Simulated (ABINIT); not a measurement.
TiO₂: effective mass calculation (part 1 of 3)

System: TiO₂ (6 atoms in the cell).
Method: Kohn-Sham DFT of a periodic cell, LDA, PseudoDojo NC SR LDA v0.4.1 standard, no spin polarisation (ABINIT 10.8.3).

The structure derives from an entry of the Crystallography Open Database.

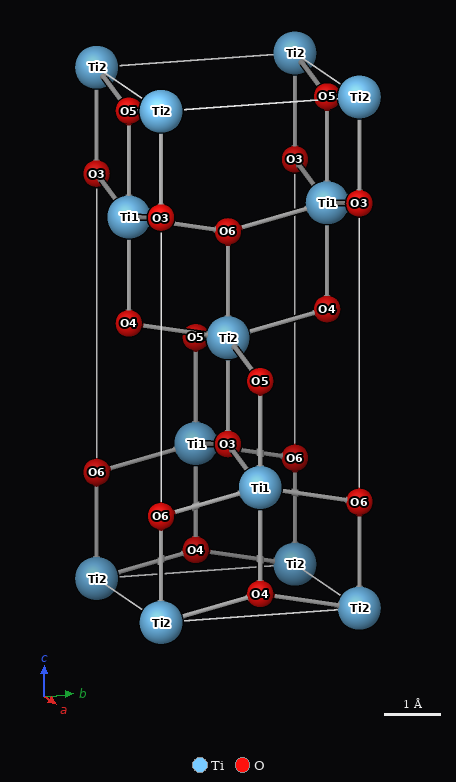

Figure 1. The structure (ball-and-stick view of the cell 2 times as large as that of the calculation, set on its symmetry axes, seen slightly off an axis; atoms are numbered from 1 in the order of the input). An atom can appear more than once, as a periodic image. Near neighbours in the periodic cell (some may lie outside the picture): Ti has 6 O at 1.93 to 1.98 Å; O has 3 Ti at 1.93 to 1.98 Å.

## Input file
```
# Datasets
ndtset 3

# Pseudopotentials
pp_dirpath "./"
pseudos "Ti.upf, O.upf"

# Structure
acell 5.4582037439 5.4582037439 5.4582037439 Angstrom
rprim
    -0.3466525049     0.3466525049     0.8715871051
     0.3466525049    -0.3466525049     0.8715871051
     0.3466525049     0.3466525049    -0.8715871051
ntypat 2
znucl 22 8
natom 6
typat 1 1 2 2 2 2
xred
            3/4            1/4            1/2
            0.0            0.0            0.0
   0.7919000000   0.7919000000            0.0
   0.5419000000   0.0419000000            1/2
   0.9581000000   0.4581000000            1/2
   0.2081000000   0.2081000000            0.0

# Plane-wave basis
ecut 35.0

# Exchange and correlation
ixc 7

# Bands and occupations
occopt 1

# SCF cycle
nstep 80
diemac 6.0

# Output
iomode 3
prteig 0
prtebands 0

# Dataset 1: ground state
kptopt1 1
ngkpt1 7 7 7
nshiftk1 1
shiftk1 0.0 0.0 0.0
nband1 24
tolvrs1 1.0e-14
prtden1 1
prtwf1 0

# Datasets 2 and 3: the band edges
kptopt2 0
nkpt2 2
kpt2
  -3/8 3/8 0.0
  0.0 0.0 0.0
istwfk2 2*1
nband2 30
getden2 1
kptopt3 0
nkpt3 2
kpt3
  -3/8 3/8 0.0
  0.0 0.0 0.0
istwfk3 2*1
nband3 30
getden3 1

# Dataset 2: bands at fixed density
iscf2 -2
nbdbuf2 2
tolwfr2 1.0e-20
nstep2 200

# Dataset 3: effective masses
iscf3 -3
getwfk3 2
rfelfd3 2
rfdir3 1 1 1
nqpt3 1
qpt3 0.0 0.0 0.0
tolwfr3 1.0e-20
nbdbuf3 2
nstep3 200
efmas3 1
efmas_bands3 24 24 25 25
efmas_calc_dirs3 1
efmas_n_dirs3 5
efmas_dirs3
  1 0 0
  0 1 0
  0 0 1
  1 1 0
  1 1 1
efmas_ntheta3 60
prtwf3 0
prtden3 0
prtpot3 0
```

Machine: 1 thread of Intel Xeon (Granite Rapids), 192 GiB of memory available, shared host.

Launched with:
```bash
abinit run.abi > log 2>&1
```

## The program's output
```
.Version 10.8.3 of ABINIT
 DATASET    1 : space group I4_1/a m d (#141); Bravais tI (body-center tetrag.)
================================================================================
 Values of the parameters that define the memory need for DATASET  1.
     intxc =       0    ionmov =       0      iscf =       7    lmnmax =       6
     lnmax =       6     mgfft =      60  mpssoang =       3    mqgrid =    3001
     natom =       6  nloc_mem =       1    nspden =       1   nspinor =       1
    nsppol =       1      nsym =      16    n1xccc =    2501    ntypat =       2
    occopt =       1   xclevel =       1
       mpw =        4573          nfft =      216000          nkpt =          40
================================================================================
================================================================================

 DATASET    2 : space group I4_1/a m d (#141); Bravais tI (body-center tetrag.)
================================================================================
 Values of the parameters that define the memory need for DATASET  2.
     intxc =       0    ionmov =       0      iscf =      -2    lmnmax =       6
     lnmax =       6     mgfft =      60  mpssoang =       3    mqgrid =    3001
     natom =       6  nloc_mem =       1    nspden =       1   nspinor =       1
    nsppol =       1      nsym =      16    n1xccc =    2501    ntypat =       2
    occopt =       1   xclevel =       1
       mpw =        4575          nfft =      216000          nkpt =           2
================================================================================
================================================================================

 DATASET    3 : space group I4_1/a m d (#141); Bravais tI (body-center tetrag.)
================================================================================
 Values of the parameters that define the memory need for DATASET  3 (RF).
     intxc =       0      iscf =      -3    lmnmax =      18     lnmax =       6
     mgfft =      60  mpssoang =       3    mqgrid =    3001     natom =       6
  nloc_mem =       1    nspden =       1   nspinor =       1    nsppol =       1
      nsym =      16    n1xccc =    2501    ntypat =       2    occopt =       1
   xclevel =       1
      nfft =      216000          nkpt =           2
================================================================================
================================================================================

--------------------------------------------------------------------------------
------------- Echo of variables that govern the present computation ------------
--------------------------------------------------------------------------------
 -outvars: echo values of preprocessed input variables --------
            acell      1.0314510215E+01  1.0314510215E+01  1.0314510215E+01 Bohr
              amu      4.78800000E+01  1.59994000E+01
           diemac      6.00000000E+00
             ecut      3.50000000E+01 Hartree
           getden1          0
           getden2          1
           getden3          1
           getwfk1          0
           getwfk2          0
           getwfk3          2
             iscf1          7
             iscf2         -2
             iscf3         -3
              ixc           7
           jdtset        1    2    3
           kptopt1          1
           kptopt2          0
           kptopt3          0
         kptrlatt        7    0    0      0    7    0      0    0    7
          kptrlen1     5.00577112E+01
          kptrlen2     3.00000000E+01
          kptrlen3     3.00000000E+01
            natom           6
            nband1         24
            nband2         30
            nband3         30
           nbdbuf1          0
           nbdbuf2          2
           nbdbuf3          2
           ndtset           3
            ngfft          60      60      60
             nkpt1         40
             nkpt2          2
             nkpt3          2
             nqpt1          0
             nqpt2          0
             nqpt3          1
            nstep1         80
            nstep2        200
            nstep3        200
             nsym          16
           ntypat           2
        optdriver1          0
        optdriver2          0
        optdriver3          1
           prtden1          1
           prtden2          1
           prtden3          0
        prtebands           0
           prteig           0
            prtwf1          0
            prtwf2          1
            prtwf3          0
           rfelfd1          0
           rfelfd2          0
           rfelfd3          2
            rprim     -3.4665250490E-01  3.4665250490E-01  8.7158710510E-01
                       3.4665250490E-01 -3.4665250490E-01  8.7158710510E-01
                       3.4665250490E-01  3.4665250490E-01 -8.7158710510E-01
           shiftk1     0.00000000E+00  0.00000000E+00  0.00000000E+00
           shiftk2     5.00000000E-01  5.00000000E-01  5.00000000E-01
           shiftk3     5.00000000E-01  5.00000000E-01  5.00000000E-01
          spgroup         141
           tolvrs1     1.00000000E-14
           tolvrs2     0.00000000E+00
           tolvrs3     0.00000000E+00
           tolwfr1     0.00000000E+00
           tolwfr2     1.00000000E-20
           tolwfr3     1.00000000E-20
            typat      1  1  2  2  2  2
           useylm1          0
           useylm2          0
           useylm3          1
           xangst      0.0000000000E+00  1.8921000001E+00  2.3786500001E+00
                       0.0000000000E+00  0.0000000000E+00  0.0000000000E+00
                       7.1285884085E-17 -1.4570549456E-16  7.5346117403E+00
                      -1.4243753545E-16  1.8921000001E+00  3.9866174002E-01
                       1.1750094465E-16  1.8921000001E+00  4.3586382602E+00
                       1.7929493519E-17 -3.7485903343E-17  1.9799882601E+00
            xcart      0.0000000000E+00  3.5755508030E+00  4.4949970496E+00
                       0.0000000000E+00  0.0000000000E+00  0.0000000000E+00
                       1.3471079756E-16 -2.7534347976E-16  1.4238352654E+01
                      -2.6916793206E-16  3.5755508030E+00  7.5336150551E-01
                       2.2204460493E-16  3.5755508030E+00  8.2366325936E+00
                       3.3881832327E-17 -7.0838090900E-17  3.7416355441E+00
             xred      7.5000000000E-01  2.5000000000E-01  5.0000000000E-01
                       0.0000000000E+00  0.0000000000E+00  0.0000000000E+00
                       7.9190000000E-01  7.9190000000E-01 -1.9665876664E-17
                       5.4190000000E-01  4.1900000000E-02  5.0000000000E-01
                       9.5810000000E-01  4.5810000000E-01  5.0000000000E-01
                       2.0810000000E-01  2.0810000000E-01 -5.1679112688E-18
            znucl       22.00000    8.00000

================================================================================

 chkinp: Checking input parameters for consistency, jdtset=   1.

 chkinp: Checking input parameters for consistency, jdtset=   2.

 chkinp: Checking input parameters for consistency, jdtset=   3.

================================================================================
== DATASET  1 ==================================================================

--- !DatasetInfo
iteration_state: {dtset: 1, }
dimensions: {natom: 6, nkpt: 40, mband: 24, nsppol: 1, nspinor: 1, nspden: 1, mpw: 4573, }
cutoff_energies: {ecut:  35.0, pawecutdg:  -1.0, }
electrons: {nelect:   4.80000000E+01, charge:   0.00000000E+00, occopt:   1.00000000E+00, tsmear:   1.00000000E-02, }
meta: {optdriver: 0, ionmov: 0, optcell: 0, iscf: 7, paral_kgb: 0, }
...

 Exchange-correlation functional for the present dataset will be:
  LDA: Perdew-Wang 92 LSD fit to Ceperley-Alder data - ixc=7
  J.P.Perdew and Y.Wang, PRB 45, 13244 (1992)

 Real(R)+Recip(G) space primitive vectors, cartesian coordinates (Bohr,Bohr^-1):
 R(1)= -3.5755508  3.5755508  8.9899941  G(1)=  0.0000000  0.1398386  0.0556174
 R(2)=  3.5755508 -3.5755508  8.9899941  G(2)=  0.1398386  0.0000000  0.0556174
 R(3)=  3.5755508  3.5755508 -8.9899941  G(3)=  0.1398386  0.1398386  0.0000000
 Unit cell volume ucvol=  4.5973260E+02 bohr^3
 Angles (23,13,12)=  1.39434593E+02  1.39434593E+02  5.87128032E+01 degrees

 getcut: wavevector=  0.0000  0.0000  0.0000  ngfft=  60  60  60
         ecut(hartree)=     35.000   => boxcut(ratio)=   2.18455

--- Pseudopotential description ------------------------------------------------
- pspini: atom type   1  psp file is ./Ti.upf
  22.00000  12.00000  180309                  znucl, zion, pspdat
12 -1012 2 -1 1568                            pspcod,pspxc,lmax,lloc,mmax
     nproj     2     2     2

- pspini: atom type   2  psp file is ./O.upf
   8.00000   6.00000  201201                  znucl, zion, pspdat
12 -1012 2 -1 926                             pspcod,pspxc,lmax,lloc,mmax
     nproj     2     2     1

   2.62990117E+03                                ecore*ucvol(ha*bohr**3)
--------------------------------------------------------------------------------

================================================================================

--- !BeginCycle
iteration_state: {dtset: 1, }
solver: {iscf: 7, nstep: 80, nline: 4, wfoptalg: 0, }
tolerances: {tolvrs: 1.00E-14, }
...

     iter   Etot(hartree)      deltaE(h)  residm     vres2
 ETOT  1  -184.22528910088    -1.842E+02 2.198E-01 4.312E+03
 ETOT  2  -177.99948842165     6.226E+00 8.393E-02 4.882E+04
 ETOT  3  -184.98548222538    -6.986E+00 1.111E-01 6.640E+02
 ETOT  4  -185.02339089312    -3.791E-02 1.387E-01 5.913E+02
 ETOT  5  -185.07873329711    -5.534E-02 2.658E-02 1.564E+02
 ETOT  6  -185.09250158687    -1.377E-02 1.185E-02 3.121E+01
 ETOT  7  -185.09652188298    -4.020E-03 5.432E-03 9.701E-01
 ETOT  8  -185.09677431950    -2.524E-04 1.017E-03 1.229E-01
 ETOT  9  -185.09678567382    -1.135E-05 4.831E-04 9.545E-02
 ETOT 10  -185.09680400932    -1.834E-05 8.005E-05 2.398E-03
 ETOT 11  -185.09680553829    -1.529E-06 3.629E-05 1.447E-04
 ETOT 12  -185.09680583260    -2.943E-07 5.886E-06 7.393E-05
 ETOT 13  -185.09680591741    -8.481E-08 2.762E-06 1.402E-06
 ETOT 14  -185.09680593846    -2.105E-08 4.351E-07 4.917E-07
 ETOT 15  -185.09680594429    -5.828E-09 2.172E-07 9.492E-09
 ETOT 16  -185.09680594590    -1.611E-09 3.264E-08 1.775E-08
 ETOT 17  -185.09680594636    -4.621E-10 1.756E-08 2.333E-09
 ETOT 18  -185.09680594649    -1.272E-10 2.491E-09 1.620E-09
 ETOT 19  -185.09680594653    -4.175E-11 1.448E-09 2.645E-10
 ETOT 20  -185.09680594653    -4.661E-12 1.940E-10 2.045E-11
 ETOT 21  -185.09680594655    -1.612E-11 1.213E-10 2.331E-12
 ETOT 22  -185.09680594653     1.606E-11 1.541E-11 2.708E-13
 ETOT 23  -185.09680594654    -3.695E-12 1.024E-11 1.133E-13
 ETOT 24  -185.09680594654    -2.359E-12 1.243E-12 1.009E-14
 ETOT 25  -185.09680594655    -8.612E-12 8.636E-13 2.445E-14
 ETOT 26  -185.09680594654     1.205E-11 9.629E-14 4.851E-15

 At SCF step   26       vres2   =  4.85E-15 < tolvrs=  1.00E-14 =>converged.

 Cartesian components of stress tensor (hartree/bohr^3)
  sigma(1 1)=  3.16949546E-04  sigma(3 2)=  0.00000000E+00
  sigma(2 2)=  3.16949546E-04  sigma(3 1)=  0.00000000E+00
  sigma(3 3)=  2.88206855E-04  sigma(2 1)=  0.00000000E+00

--- !ResultsGS
iteration_state: {dtset: 1, }
comment   : Summary of ground state results
lattice_vectors:
- [ -3.5755508,   3.5755508,   8.9899941, ]
- [  3.5755508,  -3.5755508,   8.9899941, ]
- [  3.5755508,   3.5755508,  -8.9899941, ]
lattice_lengths: [  10.31451,   10.31451,   10.31451, ]
lattice_angles: [139.435, 139.435,  58.713, ] # degrees, (23, 13, 12)
lattice_volume:   4.5973260E+02
convergence: {deltae:  1.205E-11, res2:  4.851E-15, residm:  9.629E-14, diffor: null, }
etotal    :  -1.85096806E+02
entropy   :   0.00000000E+00
fermie    :   1.37002623E-01
cartesian_stress_tensor: # hartree/bohr^3
- [  3.16949546E-04,   0.00000000E+00,   0.00000000E+00, ]
- [  0.00000000E+00,   3.16949546E-04,   0.00000000E+00, ]
- [  0.00000000E+00,   0.00000000E+00,   2.88206855E-04, ]
pressure_GPa:  -9.0431E+00
xred      :
- [  7.5000E-01,   2.5000E-01,   5.0000E-01, Ti]
- [  0.0000E+00,   0.0000E+00,   0.0000E+00, Ti]
- [  7.9190E-01,   7.9190E-01,  -1.9666E-17,  O]
- [  5.4190E-01,   4.1900E-02,   5.0000E-01,  O]
- [  9.5810E-01,   4.5810E-01,   5.0000E-01,  O]
- [  2.0810E-01,   2.0810E-01,  -5.1679E-18,  O]
cartesian_forces: # hartree/bohr
- [  7.22801448E-20,   2.16840434E-19,   7.22801448E-20, ]
- [  7.22801448E-20,   2.16840434E-19,   7.22801448E-20, ]
- [  6.89079332E-19,  -3.37221168E-20,   2.66862860E-03, ]
- [  7.40561049E-19,   4.51440470E-19,   2.66862860E-03, ]
- [ -5.44519042E-19,  -8.33639621E-19,  -2.66862860E-03, ]
- [ -1.02968163E-18,  -1.77596008E-20,  -2.66862860E-03, ]
force_length_stats: {min:   2.39726120E-19, max:   2.66862860E-03, mean:   1.77908574E-03, }
...
```
